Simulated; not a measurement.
## CH7AlAsN: geometry relaxation

System: CH7AlAsN.
Method: RKS PBE0-D4/def2-TZVP.

Figures and captions count atoms from 1; the log counts them from 0 in places.

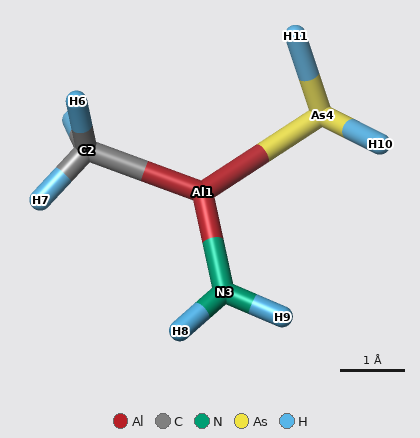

*The input geometry (stick view, seen at a tilt; atoms are numbered from 1 in the order of the input). Sticks mark near contacts.*

Key numbers

```json
{"quantity": "outcome", "value": "converged"}
{"quantity": "total energy", "value": "−70068.9729 eV"}
{"quantity": "mean-field energy", "value": "−70068.7879 eV"}
{"quantity": "dispersion energy", "value": "−0.1850 eV"}
{"quantity": "SCF solution under orbital rotations", "value": "stable"}
{"quantity": "largest force (length of the vector) at the end", "value": "0.003 eV/Å"}
{"quantity": "dipole moment", "value": "1.70 D"}
{"quantity": "hardware", "value": "8 threads of AMD EPYC, 23 GiB of memory available, shared host"}
{"quantity": "wall time", "value": "29 s (CPU time 3.1 min)"}
{"quantity": "peak memory", "value": "0.63 GiB"}
```

Input file
```yaml
crystal:
  periodic: [false, false, false]
  atoms:
    - {symbol: Al, position_ang: [0.132997, -0.210480, 0.187398]}
    - {symbol: C, position_ang: [1.251221, 1.310909, -0.299203]}
    - {symbol: N, position_ang: [-0.763742, -0.199989, 1.715466]}
    - {symbol: As, position_ang: [-0.125679, -2.159595, -1.256261]}
    - {symbol: H, position_ang: [1.150437, 1.559283, -1.359697]}
    - {symbol: H, position_ang: [2.308666, 1.087083, -0.125419]}
    - {symbol: H, position_ang: [1.004150, 2.204605, 0.280565]}
    - {symbol: H, position_ang: [-0.765300, 0.559924, 2.377029]}
    - {symbol: H, position_ang: [-1.316754, -0.965280, 2.065224]}
    - {symbol: H, position_ang: [-0.181145, -3.094816, -0.054886]}
    - {symbol: H, position_ang: [1.388569, -2.292643, -1.369863]}
basis:
  gaussian: {orbitals: def2-TZVP}
hamiltonian: {xc: pbe0, dispersion: d4}
relax: {f_tol: 0.005, max_steps: 200}
```

Command:
```bash
dft run in.yaml --threads 8 --pin off --events-out ev --progress --plain --max-ram 19148MiB
```

What the program printed
```
Functional definition: PBE0
  name "PBE0"
  cite "Adamo & Barone, J. Chem. Phys. 110, 6158 (1999) doi:10.1063/1.478522"
  cite "Perdew, Burke & Ernzerhof, Phys. Rev. Lett. 77, 3865 (1996) doi:10.1103/PhysRevLett.77.3865"
  parent pbe
  parameter a = 0.25
  parameter kappa = 0.804
  parameter beta = 0.06672455060314922
  exchange = (1 - a)*pbe_x(kappa = kappa, mu = beta*pi^2/3) + a*exact_x
  correlation = pbe_c(beta = beta)
1345 factors; their error is unknown
mean field evaluation 1: about -70055.8392 eV, gradient 7.9e1 eV
mean field evaluation 2: about -70037.6925 eV, gradient 1.1e2 eV
mean field evaluation 4: about -70068.3765 eV, gradient 8.3e0 eV
mean field evaluation 8: about -70068.5289 eV, gradient 1.7e-1 eV
mean field evaluation 16: about -70068.7860 eV, gradient 3.8e-4 eV
mean field -70068.78601030 eV, -2574.9803915497 hartree, gradient 5.2e-5 eV, S^2 0.000000; 0 other end points of the search recorded, 0 dependent functions left out
the calculation of the forces begins
reference -70068.78604440 eV, -2574.9803928028 hartree; 33, 33 occupied and 156, 156 virtual orbitals, 1345 factors
relax step   1: F+E_penalty+E_count = -70068.97097025 eV  Δ(F+E_penalty+E_count) = +0.000e0 eV  max|allowed force component| = 7.879e-2 eV/Å  Δτ_max = 0.0000 Å  (29 SCF iters, accepted)
these checks for a lower state are left out or cut short: starts, cluster_reference, orbital_swaps, neighbouring_geometries, increment
1345 factors; their error is unknown
mean field -70068.78607208 eV, -2574.9803938198 hartree, gradient 2.2e-5 eV, S^2 0.000000; 0 other end points of the search recorded, 0 dependent functions left out
[... from here on the field's lines of each further geometry are left out, up to the last ...]
relax step   2: F+E_penalty+E_count = -70068.97117986 eV  Δ(F+E_penalty+E_count) = -2.096e-4 eV  max|allowed force component| = 7.336e-2 eV/Å  Δτ_max = 0.0364 Å  (30 SCF iters, accepted)
relax step   3: F+E_penalty+E_count = -70068.97204844 eV  Δ(F+E_penalty+E_count) = -8.686e-4 eV  max|allowed force component| = 2.088e-2 eV/Å  Δτ_max = 0.0157 Å  (31 SCF iters, accepted)
relax step   4: F+E_penalty+E_count = -70068.97210974 eV  Δ(F+E_penalty+E_count) = -6.130e-5 eV  max|allowed force component| = 1.586e-2 eV/Å  Δτ_max = 0.0052 Å  (32 SCF iters, accepted)
relax step   5: F+E_penalty+E_count = -70068.97230015 eV  Δ(F+E_penalty+E_count) = -1.904e-4 eV  max|allowed force component| = 2.604e-2 eV/Å  Δτ_max = 0.0345 Å  (31 SCF iters, accepted)
relax step   6: F+E_penalty+E_count = -70068.97236943 eV  Δ(F+E_penalty+E_count) = -6.928e-5 eV  max|allowed force component| = 2.548e-2 eV/Å  Δτ_max = 0.0117 Å  (32 SCF iters, accepted)
relax step   7: F+E_penalty+E_count = -70068.97248143 eV  Δ(F+E_penalty+E_count) = -1.120e-4 eV  max|allowed force component| = 3.744e-2 eV/Å  Δτ_max = 0.0379 Å  (30 SCF iters, accepted)
relax step   8: F+E_penalty+E_count = -70068.97253840 eV  Δ(F+E_penalty+E_count) = -5.697e-5 eV  max|allowed force component| = 3.106e-2 eV/Å  Δτ_max = 0.0088 Å  (32 SCF iters, accepted)
relax step   9: F+E_penalty+E_count = -70068.97265450 eV  Δ(F+E_penalty+E_count) = -1.161e-4 eV  max|allowed force component| = 1.811e-2 eV/Å  Δτ_max = 0.0186 Å  (31 SCF iters, accepted)
relax step  10: F+E_penalty+E_count = -70068.97270459 eV  Δ(F+E_penalty+E_count) = -5.009e-5 eV  max|allowed force component| = 2.527e-2 eV/Å  Δτ_max = 0.0329 Å  (30 SCF iters, accepted)
relax step  11: F+E_penalty+E_count = -70068.97277524 eV  Δ(F+E_penalty+E_count) = -7.066e-5 eV  max|allowed force component| = 1.603e-2 eV/Å  Δτ_max = 0.0115 Å  (32 SCF iters, accepted)
relax step  12: F+E_penalty+E_count = -70068.97280961 eV  Δ(F+E_penalty+E_count) = -3.436e-5 eV  max|allowed force component| = 3.286e-3 eV/Å  Δτ_max = 0.0080 Å  (32 SCF iters, accepted)
relax step  13: F+E_penalty+E_count = -70068.97283472 eV  Δ(F+E_penalty+E_count) = -2.511e-5 eV  max|allowed force component| = 9.459e-3 eV/Å  Δτ_max = 0.0218 Å  (31 SCF iters, accepted)
relax step  14: F+E_penalty+E_count = -70068.97284610 eV  Δ(F+E_penalty+E_count) = -1.138e-5 eV  max|allowed force component| = 6.012e-3 eV/Å  Δτ_max = 0.0114 Å  (32 SCF iters, accepted)
relax step  15: F+E_penalty+E_count = -70068.97285286 eV  Δ(F+E_penalty+E_count) = -6.763e-6 eV  max|allowed force component| = 2.992e-3 eV/Å  Δτ_max = 0.0083 Å  (32 SCF iters, accepted)
relax step  16: F+E_penalty+E_count = -70068.97285598 eV  Δ(F+E_penalty+E_count) = -3.112e-6 eV  max|allowed force component| = 2.134e-3 eV/Å  Δτ_max = 0.0093 Å  (32 SCF iters, accepted)
the calculation of the forces begins
reference -70068.78788825 eV, -2574.9804605631 hartree; 33, 33 occupied and 156, 156 virtual orbitals, 1345 factors
relax step  17: F+E_penalty+E_count = -70068.97285549 eV  Δ(F+E_penalty+E_count) = +4.882e-7 eV  max|allowed force component| = 2.611e-3 eV/Å  Δτ_max = 0.0057 Å  (32 SCF iters, accepted)
```

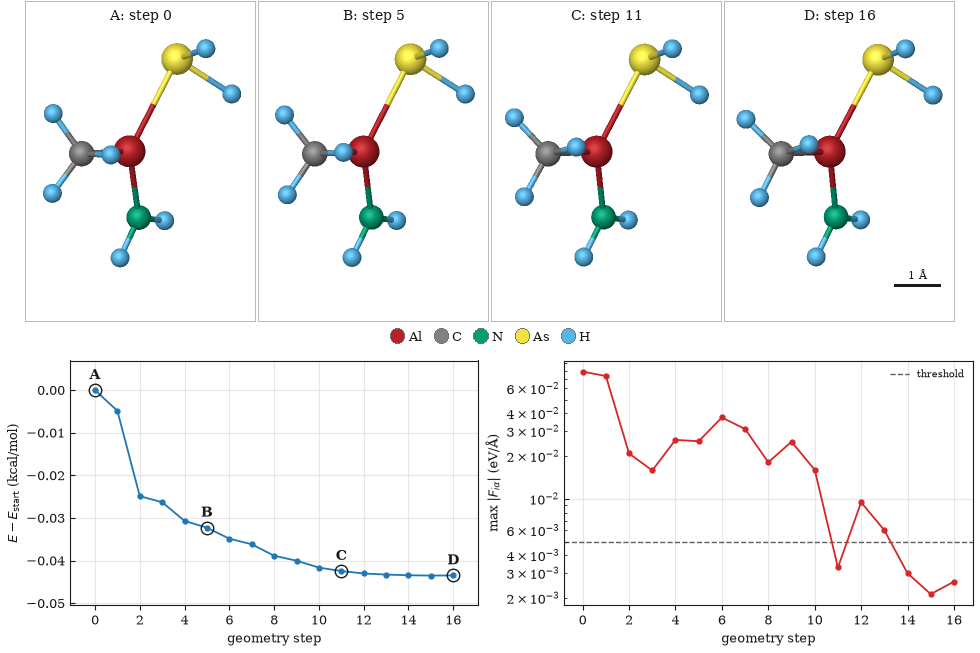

*Frames of the relaxation (ball-and-stick view, seen at a tilt) above the curves, on which the letters mark them (the first geometry is step 0 here and step 1 in the log).*

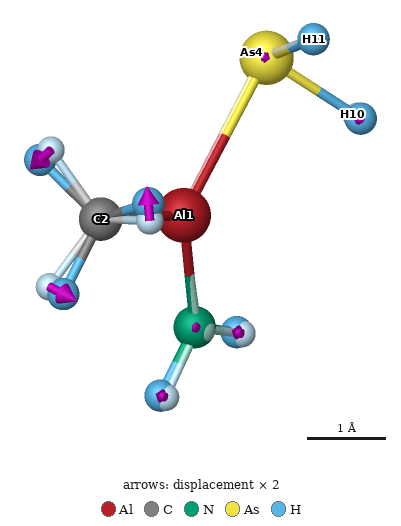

*Start (faint) and end (solid) with the displacements as pink arrows, magnified 2 times (ball-and-stick view, seen at a tilt). The two geometries are laid on each other by the best rigid fit.*

The largest moves after the best rigid fit, 0.23 Å, are those of H6 and H7. By element the largest moves are H 0.23 Å, As 0.05 Å, N 0.05 Å, Al 0.03 Å, C 0.01 Å. Over 16 geometry steps the energy falls by 0.04 kcal/mol. The largest force component goes from 0.079 to 0.0026 eV/Å. (Atoms are counted from 1 in the order of the input.)

```
1345 factors; their error is unknown
mean field -70068.78785401 eV, -2574.9804593045 hartree, gradient 2.2e-5 eV, S^2 0.000000; 1 other end points of the search recorded, 0 dependent functions left out
the calculation of the forces begins
reference -70068.78788825 eV, -2574.9804605631 hartree; 33, 33 occupied and 156, 156 virtual orbitals, 1345 factors
Total energy: -70068.97288974 eV, -2574.9872592421 hartree
Atom 0 at     0.153183    -0.224689     0.202872 Å, force     0.001388    -0.000297     0.001439 eV/Å
Atom 1 at     1.260286     1.302792    -0.290973 Å, force     0.000206    -0.000430    -0.001123 eV/Å
Atom 2 at    -0.801341    -0.182535     1.692757 Å, force     0.000319    -0.000063     0.001057 eV/Å
Atom 3 at    -0.094305    -2.185225    -1.227325 Å, force    -0.001258     0.000285    -0.002611 eV/Å
Atom 4 at     0.988092     1.682734    -1.280628 Å, force     0.000508     0.000020     0.001505 eV/Å
Atom 5 at     2.316679     1.021429    -0.342704 Å, force    -0.001437     0.000015    -0.000090 eV/Å
Atom 6 at     1.169034     2.127275     0.421192 Å, force    -0.000365    -0.000394    -0.000658 eV/Å
Atom 7 at    -0.827209     0.591514     2.337288 Å, force    -0.000606     0.000509    -0.000733 eV/Å
Atom 8 at    -1.384630    -0.931861     2.027795 Å, force     0.000326    -0.000071    -0.000136 eV/Å
Atom 9 at    -0.116173    -3.109308    -0.016278 Å, force     0.000227     0.000658     0.000738 eV/Å
Atom 10 at     1.419803    -2.293125    -1.363642 Å, force     0.000693    -0.000232     0.000611 eV/Å
Dipole moment:    -0.006070     0.195712     0.294456 e Å
```

Trajectory as extended XYZ (Å, eV, eV/Å), 10 of the 17 frames kept, from step=1 to step=17
```
11
Properties=species:S:1:pos:R:3:forces:R:3 step=1 energy=-70068.97097
Al    0.1330   -0.2105    0.1874    0.0499  -0.0431   0.0788
C     1.2512    1.3109   -0.2992   -0.0391   0.0294  -0.0167
N    -0.7637   -0.2000    1.7155    0.0213   0.0036  -0.0440
As   -0.1257   -2.1596   -1.2563   -0.0202  -0.0129  -0.0174
H     1.1504    1.5593   -1.3597    0.0079   0.0047   0.0007
H     2.3087    1.0871   -0.1254   -0.0043  -0.0132   0.0011
H     1.0042    2.2046    0.2806    0.0056  -0.0004   0.0001
H    -0.7653    0.5599    2.3770   -0.0062   0.0055  -0.0036
H    -1.3168   -0.9653    2.0652   -0.0105   0.0020  -0.0046
H    -0.1811   -3.0948   -0.0549   -0.0026   0.0095   0.0030
H     1.3886   -2.2926   -1.3699   -0.0019   0.0148   0.0027
11
Properties=species:S:1:pos:R:3:forces:R:3 step=3 energy=-70068.97205
Al    0.1489   -0.2203    0.1965   -0.0113  -0.0014   0.0209
C     1.2517    1.3100   -0.2982   -0.0073   0.0078   0.0001
N    -0.7588   -0.2022    1.7170    0.0083   0.0062  -0.0187
As   -0.1271   -2.1604   -1.2564   -0.0028   0.0093   0.0076
H     1.1402    1.5607   -1.3571    0.0012  -0.0028   0.0020
H     2.3116    1.0898   -0.1353    0.0037   0.0009  -0.0029
H     1.0067    2.2009    0.2866    0.0028  -0.0043   0.0018
H    -0.7705    0.5637    2.3720    0.0000  -0.0065  -0.0070
H    -1.3263   -0.9602    2.0597   -0.0001   0.0011   0.0010
H    -0.1806   -3.0938   -0.0536    0.0034  -0.0043  -0.0012
H     1.3876   -2.2890   -1.3708    0.0021  -0.0059  -0.0036
11
Properties=species:S:1:pos:R:3:forces:R:3 step=5 energy=-70068.97230
Al    0.1519   -0.2211    0.1996    0.0178   0.0023  -0.0137
C     1.2526    1.3108   -0.2955    0.0234   0.0021   0.0019
N    -0.7658   -0.1971    1.7118   -0.0134  -0.0114   0.0091
As   -0.1210   -2.1634   -1.2500    0.0100  -0.0130   0.0023
H     1.1111    1.5828   -1.3460   -0.0006   0.0031   0.0151
H     2.3164    1.0805   -0.1705   -0.0260   0.0036  -0.0044
H     1.0321    2.1910    0.3154    0.0023  -0.0102  -0.0134
H    -0.7812    0.5710    2.3633   -0.0012   0.0094   0.0075
H    -1.3344   -0.9541    2.0548   -0.0005   0.0016   0.0006
H    -0.1708   -3.1018   -0.0505   -0.0038   0.0057  -0.0013
H     1.3927   -2.2996   -1.3720   -0.0079   0.0068  -0.0036
11
Properties=species:S:1:pos:R:3:forces:R:3 step=6 energy=-70068.97237
Al    0.1534   -0.2217    0.2008    0.0124   0.0034  -0.0143
C     1.2533    1.3106   -0.2949    0.0234   0.0026   0.0016
N    -0.7690   -0.1956    1.7102   -0.0084  -0.0104   0.0095
As   -0.1189   -2.1646   -1.2482    0.0073  -0.0110   0.0013
H     1.1024    1.5892   -1.3424   -0.0005   0.0018   0.0156
H     2.3178    1.0774   -0.1816   -0.0255   0.0038  -0.0039
H     1.0403    2.1876    0.3230    0.0025  -0.0103  -0.0129
H    -0.7854    0.5730    2.3611   -0.0013   0.0082   0.0060
H    -1.3366   -0.9530    2.0540   -0.0017   0.0013  -0.0004
H    -0.1684   -3.1031   -0.0489   -0.0014   0.0050  -0.0012
H     1.3945   -2.3008   -1.3728   -0.0068   0.0055  -0.0013
11
Properties=species:S:1:pos:R:3:forces:R:3 step=8 energy=-70068.97254
Al    0.1567   -0.2230    0.2033   -0.0073   0.0023   0.0003
C     1.2560    1.3092   -0.2934    0.0216   0.0175  -0.0071
N    -0.7790   -0.1919    1.7056    0.0069   0.0013   0.0024
As   -0.1110   -2.1694   -1.2419   -0.0034  -0.0043  -0.0038
H     1.0686    1.6146   -1.3281    0.0052  -0.0072   0.0292
H     2.3216    1.0633   -0.2259   -0.0311   0.0078  -0.0035
H     1.0739    2.1740    0.3516    0.0064  -0.0199  -0.0160
H    -0.7987    0.5786    2.3548   -0.0008  -0.0019  -0.0034
H    -1.3495   -0.9478    2.0478   -0.0012   0.0005  -0.0022
H    -0.1567   -3.1059   -0.0413    0.0022   0.0014   0.0020
H     1.4015   -2.3027   -1.3722    0.0016   0.0027   0.0021
11
Properties=species:S:1:pos:R:3:forces:R:3 step=10 energy=-70068.97270
Al    0.1522   -0.2242    0.2009   -0.0065   0.0037   0.0003
C     1.2575    1.3043   -0.2930    0.0061   0.0253  -0.0035
N    -0.7875   -0.1899    1.7005    0.0019  -0.0009   0.0010
As   -0.1055   -2.1759   -1.2393    0.0008   0.0072   0.0073
H     1.0364    1.6398   -1.3114    0.0067  -0.0063   0.0157
H     2.3202    1.0409   -0.2723   -0.0151   0.0043  -0.0024
H     1.1127    2.1551    0.3793    0.0040  -0.0209  -0.0120
H    -0.8105    0.5827    2.3471    0.0006  -0.0034  -0.0014
H    -1.3616   -0.9439    2.0408   -0.0019   0.0029  -0.0011
H    -0.1398   -3.1001   -0.0286    0.0009  -0.0066  -0.0011
H     1.4094   -2.2897   -1.3636    0.0025  -0.0053  -0.0030
11
Properties=species:S:1:pos:R:3:forces:R:3 step=12 energy=-70068.97281
Al    0.1520   -0.2231    0.2017    0.0009  -0.0032   0.0033
C     1.2578    1.3050   -0.2926    0.0006   0.0013  -0.0025
N    -0.7905   -0.1876    1.6994   -0.0006   0.0009  -0.0021
As   -0.1019   -2.1782   -1.2349    0.0017  -0.0014   0.0012
H     1.0242    1.6521   -1.3038    0.0011  -0.0006   0.0022
H     2.3188    1.0357   -0.2903   -0.0017   0.0013  -0.0011
H     1.1272    2.1485    0.3906    0.0005  -0.0006   0.0005
H    -0.8141    0.5851    2.3457   -0.0006  -0.0013  -0.0006
H    -1.3694   -0.9393    2.0366    0.0005   0.0010   0.0005
H    -0.1330   -3.1058   -0.0266    0.0000   0.0016  -0.0012
H     1.4124   -2.2936   -1.3654   -0.0025   0.0009   0.0000
11
Properties=species:S:1:pos:R:3:forces:R:3 step=13 energy=-70068.97283
Al    0.1526   -0.2237    0.2028   -0.0011  -0.0021   0.0004
C     1.2586    1.3041   -0.2920    0.0066   0.0017  -0.0022
N    -0.7949   -0.1854    1.6973    0.0008   0.0003  -0.0021
As   -0.0990   -2.1805   -1.2320    0.0034  -0.0025   0.0022
H     1.0102    1.6637   -1.2956    0.0021  -0.0019   0.0087
H     2.3182    1.0290   -0.3104   -0.0095   0.0055  -0.0005
H     1.1434    2.1406    0.4028    0.0020  -0.0046  -0.0055
H    -0.8201    0.5882    2.3424   -0.0005  -0.0005   0.0000
H    -1.3752   -0.9364    2.0338    0.0001   0.0004   0.0006
H    -0.1256   -3.1076   -0.0231   -0.0009   0.0023  -0.0015
H     1.4152   -2.2931   -1.3655   -0.0030   0.0014  -0.0002
11
Properties=species:S:1:pos:R:3:forces:R:3 step=15 energy=-70068.97285
Al    0.1534   -0.2246    0.2034   -0.0018   0.0014  -0.0014
C     1.2597    1.3032   -0.2914    0.0021  -0.0026   0.0021
N    -0.7989   -0.1836    1.6948    0.0017  -0.0006  -0.0004
As   -0.0965   -2.1830   -1.2293    0.0005  -0.0002   0.0002
H     0.9977    1.6739   -1.2872   -0.0003   0.0007   0.0019
H     2.3174    1.0243   -0.3288   -0.0020   0.0023   0.0000
H     1.1581    2.1329    0.4133    0.0007  -0.0011  -0.0030
H    -0.8252    0.5907    2.3390   -0.0001   0.0003   0.0002
H    -1.3801   -0.9340    2.0310   -0.0006   0.0000   0.0001
H    -0.1197   -3.1084   -0.0192    0.0003   0.0002  -0.0003
H     1.4176   -2.2924   -1.3653   -0.0004  -0.0004   0.0005
11
Properties=species:S:1:pos:R:3:forces:R:3 step=17 energy=-70068.97285
Al    0.1532   -0.2247    0.2029    0.0014  -0.0003   0.0014
C     1.2603    1.3028   -0.2910    0.0002  -0.0004  -0.0011
N    -0.8013   -0.1825    1.6928    0.0003  -0.0001   0.0011
As   -0.0943   -2.1852   -1.2273   -0.0013   0.0003  -0.0026
H     0.9881    1.6827   -1.2806    0.0005   0.0000   0.0015
H     2.3167    1.0214   -0.3427   -0.0014   0.0000  -0.0001
H     1.1690    2.1273    0.4212   -0.0004  -0.0004  -0.0007
H    -0.8272    0.5915    2.3373   -0.0006   0.0005  -0.0007
H    -1.3846   -0.9319    2.0278    0.0003  -0.0001  -0.0001
H    -0.1162   -3.1093   -0.0163    0.0002   0.0007   0.0007
H     1.4198   -2.2931   -1.3636    0.0007  -0.0002   0.0006
```
